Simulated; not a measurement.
# V_Mg in MgH2 (P4_2/mnm), charge +1, part 2 of 2

How does the lattice of MgH2 (P4_2/mnm) respond to V_Mg at charge +1, and which states lie at the filling edge? The model is a cell of 72 host atoms with 1 Mg taken out.

Plane-wave PAW DFT, PBEsol; relaxation and single points of a defect supercell at fixed charge in a uniform background.

So far: Starting point; Geometry, PBEsol.

## 2. Geometry, PBEsol (continued)

Level of this step: plane-wave PAW DFT, PBEsol; relaxation of all atoms of a defect supercell at fixed charge in a uniform background.

Step by step (22 of 61):

```
step  energy less that of the first step (eV)  largest force component (eV/Å)
   1                                   0.0000                          0.4812
   4                                  -0.8811                          0.2484
   7                                  -1.3300                          3.1835
  10                                  -1.6807                          0.1037
  12                                  -1.6817                          0.0185
  15                                  -1.6845                          0.0466
  18                                  -1.6713                          0.1536
  21                                  -1.7091                          0.0700
  24                                  -1.7483                          0.1182
  27                                  -2.0040                          0.1943
  30                                  -2.0604                          0.0809
  32                                  -2.0956                          0.0961
  35                                  -2.2081                          0.2260
  38                                  -2.3217                          0.2327
  41                                  -2.3710                          0.4008
  44                                  -2.3913                          0.0948
  47                                  -2.4043                          0.0445
  50                                  -2.4215                          0.1370
  52                                  -2.4267                          0.6348
  55                                  -2.4722                          0.5390
  58                                  -2.4748                          0.3008
  61                                  -2.5260                          0.0198
```

Relaxation steps 7, 18, 39, 45, 52, 58 were tried and not accepted.

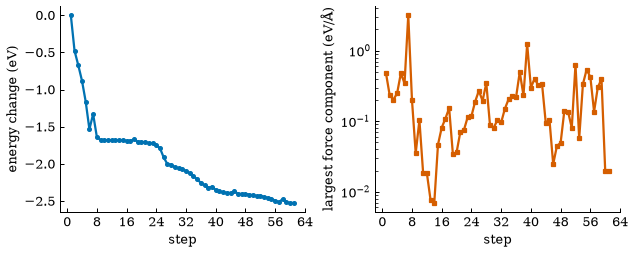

Energy and largest force along the relaxation.

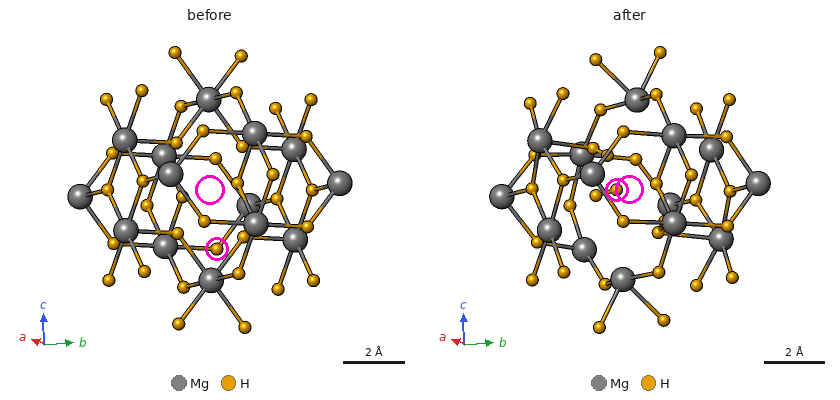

Before and after: the atoms that start within 5 Å of the centre. H12, which moves most, is ringed if it is among them. A ring with no atom in it marks the empty centre.

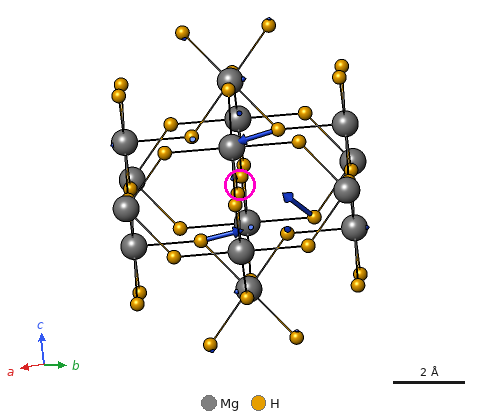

Displacements in the relaxation from the typed sites near the centre, scaled, the mean shift taken out; the longest in the cell stands for 2.79 Å. A ring marks the centre wherever it is empty.

The atoms that moved most (Å, from the sites as typed, ahead of the random displacement, the mean shift of all atoms taken out):

```
atom      dx      dy      dz  length
 H12   2.221  -0.006   1.693   2.793
 H48  -1.427   1.911   0.436   2.424
 H34   1.920  -1.328  -0.462   2.380
 H15   0.473  -0.096  -0.035   0.484
 H28  -0.279  -0.257   0.148   0.407
Mg56  -0.268   0.211   0.019   0.342
 H54  -0.210  -0.188  -0.147   0.318
Mg62   0.176  -0.236  -0.042   0.297
```

The largest force component ends at 0.0198 eV/Å, within the tolerance of 0.02 eV/Å. The energy fell by 2.53 eV, counted from the randomly displaced start.

The atoms nearest to the centre after the run:

```csv
atom,distance (Å)
H34,1.549
H48,1.583
H12,1.644
H15,1.707
H70,1.835
H54,1.853
H28,1.880
Mg56,3.048
Mg62,3.061
```

Among the atoms that came to bonding distance: H54–H34 0.79 Å (from 2.48); H28–H48 0.79 Å (from 2.48); H15–H12 0.79 Å (from 2.74).

## 3. Single point

The relaxed structure is kept and the sampling changed to a 2×2×2 shifted mesh. This run also reports how far each state near the gap is spread, and the spin density at the nuclei.

The sampling is now a 2×2×2 shifted mesh.

Contents of qp1_M3.point/input.yaml:

```yaml
crystal:
  checkpoint: "../qp1_M3.relax.run"
  host: checkpoint
total_charge: 1
basis:
  ecutwfc: 420
  xc_grid: 2
hamiltonian:
  xc: pbesol
kpoints:
  mp_grid: { grid: [2, 2, 2], shift: [0.5, 0.5, 0.5] }
magnetization:
  spin_polarized: true
  initial_magnetization: 3
  spin_locking: { lock_magnetization: hard }
scf:
  occupations: { method: fermi_dirac, width: 0.01 }
  max_iter: 80
output:
  forces: true
  eigenvalues: true
  charged_corrections:
    epsilon: [4.16, 4.16, 4.21]
    static_epsilon: [11.89, 11.89, 8.5]
    defect_position: [0.5, 0.5, 0.666667]
  eigenstates: { localisation: true }
  populations: true
  efg: {}
checkpoint:
  read: "../qp1_M3.relax.run"
  write: "../qp1_M3.point.run"
  compress: false
  write_wavefunctions: false
  write_every: 100000
```

Launch:

```bash
> dft run input.yaml --threads 4 --pin off --max-ram 7536MiB --backend cpu --events-out ev --progress --plain --runs-dir out
```

Numbers of over 12 decimals in the logs are rounded to 6 here.

Output:

```text
[...]
crystal.checkpoint: the structure is that of <dir>, a `relax` run, at its step 61: its result, under pbesol at a charge of 1 e; 71 atoms read, 0 with a starting moment; crystal.structure_sha256 for this input is
[...]
Crystal: 71 atoms, lattice volume = 723.489 Å³
Basis set: ecut = 420 eV, 14111 PW (Γ), exchange–correlation on 120×120×128 points (8 copies of the dense FFT grid, shifted against one another)
Bands: 211, of which v1, the nominal top of the filled ones, is band 139 counted from 1 (138 counted from 0)
Symmetry: 1 space group operations
[...]
k-points: 4 of 8 (time reversal used)
[...]
Starting moments: Σ|m| = 3 μB on 71 of 71 sites; this step starts from the density that it was given
[...]
SCF iter   6: F=-44738.916034 eV  HF=-44738.916034 eV  |F-HF|=5.46e-10  |Δ(HF+E_count)|=   7.36e-9  Δρ=1.70e-7 (↑1.59e-7 ↓1.70e-7)  dr2=6.62e-10  dr2_m=5.74e-11  M=3.000 μB ∫|m|=3.028 μB  ethr=3.18e-12  ⟨swp⟩=3.0  Hψ=2882  notcnv=0
SCF 1 converged in 6 iterations: F = -44738.916034 eV  dr2 = 6.62e-10
[...]
SCF converged after 6 iterations
Stability checked in part: among states of this total moment the steps that led to this state did not find it unstable. No probe was made; neither looks for a lower state of another moment (fixed_total_moment; see scf.lower_state_search)
Magnetization: 3.0000 μB (140.0000 up, 137.0000 down)
Absolute magnetization: 3.0275 μB (∫|ρ↑−ρ↓|, with the PAW one-centre terms)
[...]
Per-site moments (μB) at R_I (Å): [(0.00562322, 0.792494), (0.00200939, 0.786443), (0.014462, 0.804711), [... 68 left out ...]
Free energy (F): -44738.916034 eV
[...]
Internal energy: -44738.916034 eV  (E = F + TS)
E sigma→0 (E₀):  -44738.916034 eV
Fermi energy:    4.587888 (↑ 4.948574, ↓ 3.199876) eV
[...]
--- Forces (eV/Å), atoms counted from 1 ---
  atom   1  Mg    -0.00838714     0.00144409    -0.00544245
  atom   2  Mg    -0.00352915    -0.00093432     0.00132194
  [... 9 atoms left out ...]
  atom  12  H      0.00444571    -0.01467062     0.00248218
  [... 2 atoms left out ...]
  atom  15  H     -0.00731284    -0.00105552     0.00885304
  [... 12 atoms left out ...]
  atom  28  H      0.00034546     0.01096621    -0.00144452
  [... 5 atoms left out ...]
  atom  34  H      0.00130874     0.01197701     0.00085792
  [... 13 atoms left out ...]
  atom  48  H     -0.00490346    -0.01740889    -0.00491678
  [... 4 atoms left out ...]
  atom  53  H      0.00627962     0.00727440     0.00096936
  atom  54  H     -0.00608432    -0.00708132     0.00911985
  [... 1 atom left out ...]
  atom  56  Mg    -0.00109039     0.00589834    -0.00479991
  [... 5 atoms left out ...]
  atom  62  Mg     0.00079178     0.01545108    -0.02144555
  [... 7 atoms left out ...]
  atom  70  H     -0.00228376     0.00256947     0.00562617
  [... 1 atom left out ...]
  max |Σ_I F_I| component: 3.68e-6 eV/Å
--- PAW observables at the nuclei: V_zz in 10²¹ V/m², potentials from the cell's mean, atoms counted from 1 ---
  [... 22 lines on atoms farther from the defect left out ...]
  atom  12  H  V_zz =    +2.376129   η = 0.0694   by run symmetry: allowed
            electrostatic potential = -35.493065 V   contact ρ = 2.862941 e/Å³   contact ρ_s (e/Å³): all electrons +0.012907, valence +0.012817
  [... 4 lines on atoms farther from the defect left out ...]
  atom  15  H  V_zz =    +2.397403   η = 0.0327   by run symmetry: allowed
[...]
atom  28  H  V_zz =    +2.427444   η = 0.0969   by run symmetry: allowed
[...]
atom  34  H  V_zz =    +2.395536   η = 0.0469   by run symmetry: allowed
[...]
atom  48  H  V_zz =    +2.366295   η = 0.0477   by run symmetry: allowed
[...]
atom  53  H  V_zz =    -0.506237   η = 0.6405   by run symmetry: allowed
[...]
atom  54  H  V_zz =    +2.488585   η = 0.1142   by run symmetry: allowed
[...]
atom  56  Mg V_zz =    +1.216920   η = 0.5335   by run symmetry: allowed
[...]
atom  62  Mg V_zz =    +1.213384   η = 0.4833   by run symmetry: allowed
[...]
atom  70  H  V_zz =    -0.370636   η = 0.7629   by run symmetry: allowed
[...]
F Makov-Payne    = n/a  (the rows are of the electrons' constant alone; dft place-levels tells what screens the charge)
[...]
--- Band table (eV; the first three rows and the last of 8) ---
[...]
[... further k-points left out ...]
--- Löwdin populations: 71 sites ---
  site symbol       q [e]    m [muB]
     0     Mg      8.5785     0.0261
     1     Mg      8.5621     0.0101
  [... 9 atoms left out ...]
    11      H      1.0257     0.0316
  [... 2 atoms left out ...]
    14      H      1.0337     0.0402
  [... 12 atoms left out ...]
    27      H      1.0654     0.0099
  [... 5 atoms left out ...]
    33      H      0.9545     0.0047
  [... 13 atoms left out ...]
    47      H      0.9659     0.0089
  [... 4 atoms left out ...]
    52      H      1.6628     0.0102
    53      H      1.0708     0.0044
  [... 1 atom left out ...]
    55     Mg      8.7739     0.2675
  [... 5 atoms left out ...]
    61     Mg      8.7821     0.2813
  [... 7 atoms left out ...]
    69      H      1.6061     0.0030
  [... 1 atom left out ...]
  spilling = 0.010017 (of n_electrons = 277.000000)
```

Wall time 86 s (4 threads of Arm Neoverse V1, shared host); peak memory 3.1 GiB.

Under PBEsol at a 2×2×2 shifted mesh the largest force component on this structure is 0.02 eV/Å.

From eigenstates.tsv, first k-point; energies on the run's zero. The participation number counts the atoms that a state is spread over, of 71; bands count from 0.

| spin | band | energy (eV) | occupation | participation | largest share on | share |
| --- | --- | --- | --- | --- | --- | --- |
| down | 131 | 1.311 | 1.00 | 32.9 | H10 | 0.07 |
| down | 132 | 1.415 | 1.00 | 35.3 | H21 | 0.06 |
| down | 133 | 1.456 | 1.00 | 33.5 | H22 | 0.07 |
| down | 134 | 1.497 | 1.00 | 30.6 | H42 | 0.08 |
| down | 135 | 1.632 | 1.00 | 20.2 | H70 | 0.14 |
| down | 136 | 1.654 | 1.00 | 17.5 | H70 | 0.20 |
| down | 137 | 4.811 | 0.00 | 22.9 | Mg7 | 0.12 |
| down | 138 | 5.199 | 0.00 | 30.2 | Mg56 | 0.09 |
| down | 139 | 5.412 | 0.00 | 35.6 | Mg62 | 0.07 |
| down | 140 | 5.610 | 0.00 | 63.4 | Mg43 | 0.03 |
| down | 141 | 6.164 | 0.00 | 51.6 | Mg14 | 0.04 |
| up | 134 | 1.459 | 1.00 | 30.3 | H42 | 0.08 |
| up | 135 | 1.585 | 1.00 | 24.3 | H57 | 0.11 |
| up | 136 | 1.602 | 1.00 | 15.0 | H70 | 0.22 |
| up | 137 | 3.719 | 1.00 | 17.5 | Mg7 | 0.15 |
| up | 138 | 4.151 | 1.00 | 21.3 | Mg56 | 0.12 |
| up | 139 | 4.403 | 1.00 | 22.3 | Mg62 | 0.11 |
| up | 140 | 5.457 | 0.00 | 66.9 | Mg7 | 0.02 |
| up | 141 | 6.025 | 0.00 | 48.8 | H12 | 0.06 |
| up | 142 | 6.086 | 0.00 | 57.3 | Mg14 | 0.03 |
| up | 143 | 6.187 | 0.00 | 54.3 | H54 | 0.04 |
| up | 144 | 6.300 | 0.00 | 50.3 | H71 | 0.04 |

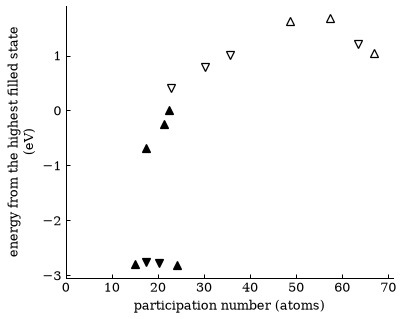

States next to the filling edge at the first k-point: energy against spread. Filled marks are occupied, open marks empty; triangles up and down are the spins.

Under PBEsol at the first k-point of a 2×2×2 shifted mesh, the highest filled state is spin up, spread over 22 of 71 atoms, and the lowest empty one, 0.41 eV above it, is spin down, spread over 23 of 71 atoms.

Valence electrons by atom (Löwdin), nearest atoms first, with the excess over far atoms of the same element, which can also hold differences between inequivalent host sites (the log counts sites from 0):

```csv
atom,distance from the centre (Å),electrons,excess
H34,1.55,0.954,-0.715
H48,1.58,0.966,-0.704
H12,1.64,1.026,-0.644
H15,1.71,1.034,-0.636
H70,1.83,1.606,-0.064
H54,1.85,1.071,-0.599
H28,1.88,1.065,-0.604
Mg56,3.05,8.774,0.199
```

The atoms' spheres hold 0.49 of the 3 μB, none over 0.03 μB.

Contact couplings A = (2/3) μ0 ge μB gN μN ρs / (2S h), for each element's most abundant magnetic isotope:

```
atom  isotope  distance from the centre (Å)  contact spin density (e/Å³)  A (MHz)
Mg62     25Mg                          3.06                         2.50    -33.8
Mg56     25Mg                          3.05                         2.34    -31.7
Mg43     25Mg                          3.44                         1.54    -20.8
Mg31     25Mg                          3.45                         1.52    -20.6
 Mg7     25Mg                          3.76                         1.33    -18.0
  H9       1H                          3.55                       0.0572     12.6
 H15       1H                          1.71                       0.0497     11.0
Mg32     25Mg                          4.44                        0.736    -10.0
 H45       1H                          4.62                       0.0418      9.2
Mg26     25Mg                          5.40                        0.681     -9.2
```

From the caveats of place-levels on the PBEsol run of this state at a 2×2×2 shifted mesh, each cut to its opening words:

- charge +1 (3 μB): it parts from the run at its places by a charge that spreads by about 2.1 Å along one vector (1.6 Å or more is wide), by its potential at epsilon [4.16, 4.16, [...]
- charge +1 (3 μB): its alignment with the host at atomic sites is doubtful: a part of the defect, H at [0.0978, 0.4022, 0.5000], stands 4.00 Å off the defect's place or the [...]
- charge +1 (3 μB): its displacements don't fall off away from the defect: farther atoms stand 0.096 Å off the host's places

## 4. What came out

```yaml
charge: +1
total_moment: 3.00 μB, locked in the input
energy_over_the_lowest_state_of_this_charge_uncorrected: 2.25 eV
energy_gained_in_the_first_finished_relaxation_of_this_state_as_set_up: 2.53 eV, from the randomly displaced start
largest_displacement_from_the_ideal_sites: 2.79 Å
atoms_nearest_to_the_centre: H 1.55, H 1.58, H 1.64, H 1.71, H 1.83, H 1.85, H 1.88 Å
highest_filled_state_at_the_first_k_point: spin up, spread over 22 of 71 atoms
lowest_empty_state_at_the_first_k_point: 0.41 eV above it, spin down, spread over 23 of 71 atoms
```

In words: At charge +1 the cell relaxes by 2.53 eV from its start (a figure that depends in part on that start) in its first finished relaxation; after the last one (PBEsol) atoms stand up to 2.79 Å from the ideal sites; at the first k-point the highest filled state is spread over 22 of 71 atoms and the lowest empty one lies 0.41 eV above it. place-levels (PBEsol) holds charge +1 at 1 μB (lowest) and 3 μB (2.31 eV over the lowest), and puts (+1/0) at 0.73 eV above the valence top, with a gap of 3.47 eV. Another run of this charge, with another spin or start, lies 2.25 eV lower under PBEsol at a 2×2×2 shifted mesh, so this is not the ground state. The energy fell by 2.526 eV from the randomly displaced start; against the sites as typed, H12 ends farthest off, by 2.79 Å, once the mean shift is taken out. Under PBEsol the spin or a carrier reads as spread out; as far as it is, those hyperfine couplings shrink as the cell grows and aren't those of a centre alone. What this leaves open: the images are only 9.0 Å apart; PBEsol makes the gap too small and tends to spread out bound carriers.

[Logs are printed without paths, hosts, clocks, repeated set-up lines and the standing remarks that a program may print on its own settings, such as how far it seeks lower states.]

[Hosts, paths, dates, database ids (printed as entryN), source tags and the programs' standing remarks are cut or masked in the printed files.]

[A defect's name tells the site on which it was built; relaxed atoms can leave that site.]

[For some hosts the program warned that the k-mesh of the response run may be too coarse for force constants and the static dielectric constant; such warnings are not shown here.]
